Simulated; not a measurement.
# ZrO2 (P4_2/nmc): band gap by G0W0 on PBE, part 2 of 3

Wanted: the gap of ZrO2 (P4_2/nmc) with a many-body correction, and the time that it takes.

PBE, then G0W0 on it, plane waves, PAW. Known limits of the many-body steps: finite bands, screening cutoff and k mesh; no spin-orbit coupling in G0W0.

So far. Step 2 (Bands along the symmetry lines): Over mesh and path the gap is 4.019 eV, from k = (0.200, 0.200, 0.000) to k = Γ. The least direct gap found is 4.135 eV, at k = Γ. On the 6×6×4 mesh alone the same run gives 4.034 eV, so that mesh misses an edge of PBE: 4.034 − 4.019 = +0.015 eV. The pressure in this cell is 5 GPa; the cell is kept.

### 3. G0W0 on the 6×6×4 mesh

G0W0 replaces the xc potential by a self-energy built once from the orbitals of the start. Levels are corrected in the window of bands that the input names, at points of the mesh.

This step: G0W0 on PBE, plane waves, PAW; PAW set soft_1.

Contents of input.yaml:

```yaml
crystal:
  lattice:
    - [3.5961, 0.0, 0.0]
    - [0.0, 3.5961, 0.0]
    - [0.0, 0.0, 5.177]
  atoms:
    - { symbol: Zr, position: [0.0, 0.0, 0.0] }
    - { symbol: Zr, position: [0.5, 0.5, 0.5] }
    - { symbol: O, position: [0.0, 0.5, 0.203] }
    - { symbol: O, position: [0.0, 0.5, 0.703] }
    - { symbol: O, position: [0.5, 0.0, 0.297] }
    - { symbol: O, position: [0.5, 0.0, 0.797] }
kpoints:
  mp_grid: { grid: [6, 6, 4] }
hamiltonian:
  xc: pbe
  pseudopotentials: { kind: paw, paw: { folder: soft_1 } }
scf:
  occupations: { method: fixed }
gw:
  n_empty_bands: 530
  ecut_chi: 230.0
  qp_bands: [v2, c2]
  qp_kpoints: band_edges
  screening: { model: contour_deformation }
```

Run with:

```sh
$ dft run input.yaml --threads 3 --pin off --max-ram 92160MiB --backend cuda --events-out ev --progress --plain --runs-dir out --devices 1 --max-vram 13GiB
```

Numbers of over 12 decimals in the logs are rounded to 6 here.

Output:

```text
GPUs: using 1 of 1 available (devices: 1).
[...]
GPU FFT provider: cuFFT
GPU libraries: cuBLAS 13.8.2, cuFFT 12.4.0, cuSOLVER 12.3.4
Crystal: 6 atoms, lattice volume = 66.949 Å³
Basis set: ecut = 420 eV, 1297 PW (Γ)
Bands: 30, of which v1, the nominal top of the filled ones, is band 24 counted from 1 (23 counted from 0)
Symmetry: 16 space group operations
[...]
k-points: 30 of 144
[...]
GPU buffer pool allocated for 22500 grid points (all kernels)
[...]
SCF iter   1: F=—  HF=-10648.066601 eV  |F-HF|=—  |Δ(HF+E_count)|=         —  Δρ=5.97e-2  dr2=2.22e0  ethr=3.10e-3  ⟨swp⟩=4.0  Hψ=3418  notcnv=0  defer=65
[...]
SCF iter   7: F=-10647.875938 eV  HF=-10647.875938 eV  |F-HF|=3.76e-7  |Δ(HF+E_count)|=   1.25e-5  Δρ=1.60e-5  dr2=8.50e-8  ethr=2.08e-10  ⟨swp⟩=8.3  Hψ=4063  notcnv=0
SCF 1 converged in 7 iterations: F = -10647.875938 eV  dr2 = 8.50e-8
[...]
NSCF: frozen V_eff on 30 k-points, pencils in batches of 32, up to order 120
the band table was solved once the SCF had ended and its energy, with any forces and stress, was formed, with the checks that follow a solve (3761 applications of the Hamiltonian). They found nothing against the state; the energy, forces and stress were not computed again (output.eigenvalues in the input reference)
[...]
NSCF: frozen V_eff on 30 k-points
G₀W₀ screening: q 1/30
[... further progress lines ...]
SCF converged after 7 iterations
Free energy (F): -10647.875938 eV
[...]
Internal energy: -10647.875938 eV  (E = F + TS)
E sigma→0 (E₀):  -10647.875938 eV
Fermi energy:    11.253688 eV
[...]
--- Band table (eV; the first three rows and the last of 30) ---
  k-point 0: bands = [... 20 lower, 10.7261, 11.1513, 11.1513, 11.1525, 15.2875, 15.8091, 16.3964, 16.5370, ... 2 higher]
  k-point 1: bands = [... 20 lower, 10.4525, 10.4525, 11.1948, 11.1948, 15.4443, 16.0377, 16.3216, 16.4662, ... 2 higher]
  k-point 2: bands = [... 20 lower, 10.7685, 10.7685, 11.2379, 11.2379, 15.8545, 15.8545, 16.4267, 16.4267, ... 2 higher]
  k-point 29: bands = [... 20 lower, 9.8833, 9.8833, 11.2334, 11.2334, 16.4407, 16.4407, 16.8489, 16.8489, ... 2 higher]
--- G₀W₀: contour deformation, 6 samples at zero and on the imaginary axis and 1 off it, 144 q-points, 530 empty bands' worth ---
  eigenvalues of the whole cell's RPA ε∞ on this k-mesh (on a slab, of 1 + 4πα/V) = 4.9267, 5.4886, 5.4886; static W/v taken at q = 0 is 0.188972
  bands read: the sum over 554 bands ends inside a degenerate multiplet in 1 slot, whose members it reads at an even weight; the widest, k=0: bands 554 to 555 (counted from 1) at 1/2 each
  gw.qp_kpoints: band_edges: 25 of 30 stored k-points solved, in 1 pass; an edge of the gap read off the rows below is read off those points alone
    valence top: of the k-points left out ik 19 came nearest to being solved in a further pass, in band 23 (counted from 1, as in the quasiparticle table): it holds the edge there only if its correction is more favourable than any solved in that band by at least 0.526 eV; those differ by 0.090 eV
    conduction bottom: of the k-points left out ik 11 came nearest to being solved in a further pass, in band 26 (counted from 1, as in the quasiparticle table): it holds the edge there only if its correction is more favourable than any solved in that band by at least 0.459 eV; those differ by 0.180 eV
    ik  band        ε_KS         Σx   Σc(E_QP)       V_xc       Z   E_QP_lin       E_QP  E_QP is
     0    23     11.1513   -25.7329     4.2544   -20.7168  0.7534    10.3824    10.3895  root
     0    24     11.1525   -26.3291     4.3538   -21.2171  0.7543    10.3873    10.3943  root
     0    25     15.2875   -10.5972    -5.5446   -16.9500  0.8028    16.1025    16.0957  root
     0    26     15.8091   -11.0421    -5.1751   -16.9433  0.7953    16.5408    16.5352  root
     1    23     11.1948   -25.8157     4.2563   -20.8052  0.7532    10.4336    10.4405  root
     1    24     11.1948   -25.8157     4.2563   -20.8052  0.7532    10.4336    10.4405  root
     1    25     15.4443   -10.6212    -5.6336   -17.0804  0.8007    16.2773    16.2699  root
     1    26     16.0377   -11.3616    -5.2779   -17.4059  0.7913    16.8107    16.8041  root
     2    23     11.2379   -25.8924     4.2585   -20.8877  0.7529    10.4849    10.4917  root
     2    24     11.2379   -25.8924     4.2585   -20.8877  0.7529    10.4849    10.4917  root
     2    25     15.8545   -10.7153    -5.8693   -17.4550  0.7946    16.7339    16.7248  root
     2    26     15.8545   -10.7153    -5.8693   -17.4550  0.7946    16.7339    16.7248  root
     3    23     11.0828   -25.7529     4.2003   -20.7918  0.7554    10.3151    10.3221  root
     3    24     11.2085   -26.3802     4.3485   -21.2772  0.7545    10.4471    10.4540  root
     3    25     15.7242   -11.6163    -5.3929   -17.8407  0.7941    16.5632    16.5557  root
     3    26     15.9590   -11.3868    -5.2146   -17.3603  0.7925    16.7241    16.7179  root
     4    23     10.7539   -25.0595     4.1346   -20.1469  0.7535     9.9681     9.9759  root
     4    24     11.0155   -25.7152     4.2681   -20.6818  0.7530    10.2430    10.2503  root
     4    25     15.7587   -11.3288    -5.5307   -17.7020  0.7946    16.6091    16.6012  root
     4    26     16.0871   -11.5722    -5.2876   -17.6459  0.7906    16.8801    16.8732  root
     5    23     10.8517   -25.3530     4.1977   -20.3829  0.7527    10.0717    10.0793  root
     5    24     11.0165   -25.6644     4.2685   -20.6293  0.7526    10.2424    10.2498  root
     5    25     15.8212   -10.7278    -5.8004   -17.3888  0.7960    16.6905    16.6818  root
     5    26     16.1268   -11.3262    -5.8000   -18.0169  0.7888    17.0273    17.0175  root
     6    23     11.0308   -25.8628     4.2270   -20.8832  0.7547    10.2713    10.2782  root
     6    24     11.2490   -26.3847     4.3320   -21.3015  0.7548    10.4910    10.4978  root
     6    25     15.8792   -11.3390    -5.3202   -17.4521  0.7957    16.6789    16.6722  root
     6    26     15.9192   -11.2710    -5.5439   -17.6543  0.7948    16.7665    16.7586  root
     7    23     10.4993   -25.5671     4.3846   -20.3602  0.7515     9.6678     9.6770  root
     7    24     10.8842   -25.8367     4.3148   -20.7468  0.7531    10.1015    10.1092  root
     7    25     15.8545   -11.2426    -5.4107   -17.4580  0.7960    16.6664    16.6593  root
     7    26     16.1213   -11.5648    -5.6052   -18.0379  0.7901    16.9980    16.9891  root
     9    23     11.1539   -26.2048     4.3017   -21.1490  0.7546    10.3929    10.3998  root
     9    24     11.1539   -26.2048     4.3017   -21.1490  0.7546    10.3929    10.3998  root
     9    25     15.7073   -10.8661    -5.4832   -17.1538  0.7995    16.5188    16.5119  root
     9    26     15.7073   -10.8661    -5.4832   -17.1538  0.7995    16.5188    16.5119  root
    10    23     10.7910   -26.0240     4.4085   -20.8219  0.7521     9.9893     9.9975  root
    10    24     10.7910   -26.0240     4.4085   -20.8219  0.7521     9.9893     9.9975  root
    10    25     15.7745   -10.8235    -5.5802   -17.2242  0.7982    16.6024    16.5950  root
    10    26     15.7745   -10.8235    -5.5802   -17.2242  0.7982    16.6024    16.5950  root
[...]
27    23     10.9738   -25.8424     4.1156   -20.9605  0.7593    10.2007    10.2076  root
    27    24     10.9738   -25.8424     4.1156   -20.9605  0.7593    10.2007    10.2076  root
    27    25     16.3943   -11.7872    -5.6223   -18.2786  0.7832    17.2730    17.2634  root
    27    26     16.3943   -11.7872    -5.6223   -18.2786  0.7832    17.2730    17.2634  root
    28    23     11.1409   -26.0860     4.1713   -21.1702  0.7578    10.3901    10.3965  root
    28    24     11.1409   -26.0860     4.1713   -21.1702  0.7578    10.3901    10.3965  root
    28    25     16.4174   -11.5626    -5.8199   -18.2729  0.7830    17.3182    17.3078  root
    28    26     16.4174   -11.5626    -5.8199   -18.2729  0.7830    17.3182    17.3078  root
    29    23     11.2334   -26.1837     4.1885   -21.2630  0.7573    10.4950    10.5012  root
    29    24     11.2334   -26.1837     4.1885   -21.2630  0.7573    10.4950    10.5012  root
    29    25     16.4407   -11.4270    -5.9533   -18.2860  0.7827    17.3574    17.3464  root
    29    26     16.4407   -11.4270    -5.9533   -18.2860  0.7827    17.3574    17.3464  root
```

Run time: 1.9 min. Hardware: 1 × NVIDIA H100 80GB HBM3 (shared by 6 runs) with 3 threads of AMD EPYC 7R13 (Zen 3), shared host; peak memory 2.6 GiB.

This step gave:

* bands summed: 554
* RPA ε∞ on this mesh (eigenvalues): 4.927, 5.489, 5.489
* plane waves in the screening matrix: 521
* q-points in the mesh: 144
* G0W0 gap over the corrected points: 5.593 eV
* k of the valence top: 0.1667, 0.1667, 0
* k of the conduction bottom: 0, 0, 0
* starting gap on the mesh: 4.034 eV
* Z at the valence top: 0.7546
* Z at the conduction bottom: 0.8028
* least direct G0W0 gap over the corrected points: 5.701 eV

Over 25 of 30 irreducible mesh points the G0W0 gap is 5.593 eV, from k = (0.167, 0.167, 0.000) to k = Γ. The PBE gap of this run on the mesh is 4.034 eV. The two states that bound the G0W0 gap lie that far apart at the start, so the correction of the gap is 5.593 − 4.034 = +1.559 eV.

Labels follow the order of the start: v1 is the top filled band, c1 the lowest empty one; levels that stay degenerate share a row, the window can cut a multiplet, doubted levels are not marked in this list, bands outside the window were not corrected, and the list may be a part of the corrected levels. The levels before and after the correction (eV, zero at the valence-band top of each column):

```csv
,conduction bottom,valence top
Kohn-Sham,4.03,0.00
G0W0,5.59,0.00
```

```
                        level  occupation  energy (eV)
Kohn-Sham                Γ v2           2       -0.102
Kohn-Sham                Γ v1           2       -0.101
Kohn-Sham                Γ c1           0        4.034
Kohn-Sham                Γ c2           0        4.555
Kohn-Sham  (0.167 0.167 0) v2           2       -0.120
Kohn-Sham  (0.167 0.167 0) v1           2        0.000
Kohn-Sham  (0.167 0.167 0) c1           0        4.665
Kohn-Sham  (0.167 0.167 0) c2           0        4.902
     G0W0                Γ v2           2       -0.113
     G0W0                Γ v1           2       -0.108
     G0W0                Γ c1           0        5.593
     G0W0                Γ c2           0        6.032
     G0W0  (0.167 0.167 0) v2           2       -0.129
     G0W0  (0.167 0.167 0) v1           2        0.000
     G0W0  (0.167 0.167 0) c1           0        6.263
     G0W0  (0.167 0.167 0) c2           0        6.447
```

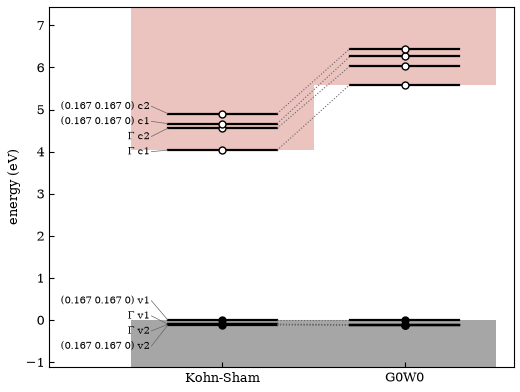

Levels before and after the correction. Shaded: valence and conduction bands. Filled marks are occupied levels, open marks empty ones.

The parts of the quasiparticle energy for the two states that bound the G0W0 gap, in eV on the run's own scale (QP = start + Σx + Σc − Vxc, with Σc at the quasiparticle energy):

```
             edge                      k  band   start       Σx      Σc      Vxc      Z      QP
      valence top  (0.167, 0.167, 0.000)    24  11.254  −26.442   4.350  −21.341  0.755  10.503
conduction bottom                      Γ    25  15.287  −10.597  −5.545  −16.950  0.803  16.096
```

[end of part 2 of 3]

[Paths, hosts, dates, memory and timing lines, banners, echoed tables and standing remarks are left out of the program output.]

[Logs are printed without paths, hosts, clocks, repeated set-up lines and the standing remarks that a program may print on its own settings, such as how far it seeks lower states.]

[Runs of the session that timed out or met a known fault of the program may be left out.]

[Cells called generated may have been cut or substituted from an entry of the Crystallography Open Database or the Materials Project.]

[Hosts, paths, dates, database ids (printed as entryN), source tags and the programs' standing remarks are cut or masked in the printed files.]

[Where an RPA ε∞ is given, it is that of the G0W0 mesh and is not shown converged in it. Names of k-points follow the symmetry that the program found, which can be lower than the space group named. Band edges on a path are those of the sampled points; other points can move an edge, and change direct to indirect where valleys lie close.]

[Hybrid gaps are those of their k-mesh and are not shown converged in it.]
